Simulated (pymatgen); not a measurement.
# Powder pattern of CaCo₂As₂

CaCo₂As₂ is tetragonal, space group I4/mmm (No. 139). What is shown is a simulation from the crystal structure: X-rays of 0.1173 Å, from 0° to 6°, kinematic theory, the atoms at rest. Lines under 0.5 % of the strongest are left out.

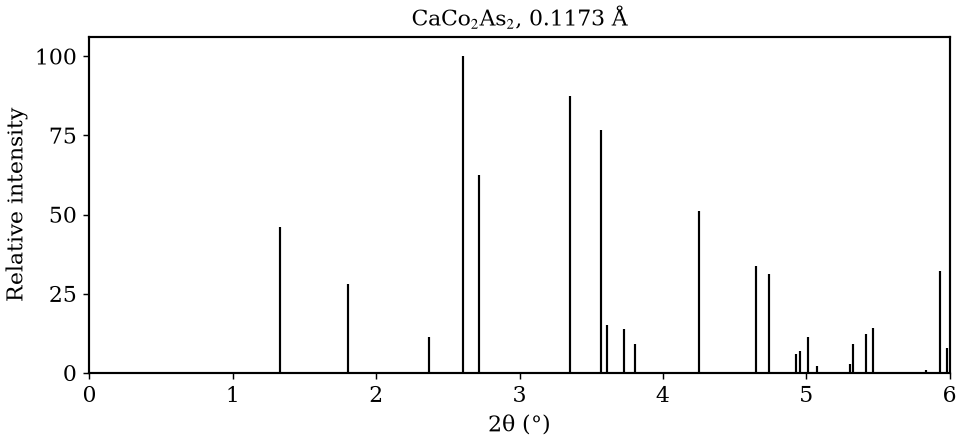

**What d belongs to the highest line, at 2θ = 2.61°?** d = λ / (2 sin θ) = 0.1173 / (2 × sin 1.305°) = 2.575 Å; the planes are (103).

**(200) stands at 3.35° and (002) at 1.33°. What are a and c of this tetragonal cell?** (200) gives a = d√(h² + k²) = 2.004 × 2.000 = 4.01 Å; (002) gives c = 2d = 2 × 5.047 = 10.09 Å.

**Where would the line at 2.72° stand with Cu Kα radiation (1.54184 Å)?** The spacing stays at 2.471 Å, so sin θ = 1.54184 / (2 × 2.471) = 0.3119 and 2θ = 36.4°.

Measured cost: 1.7 s on 1 thread of Intel Xeon Platinum 8259CL at 2.50GHz (Skylake/Cascade Lake), shared host (pymatgen, X-ray powder pattern, CaCo2As2).
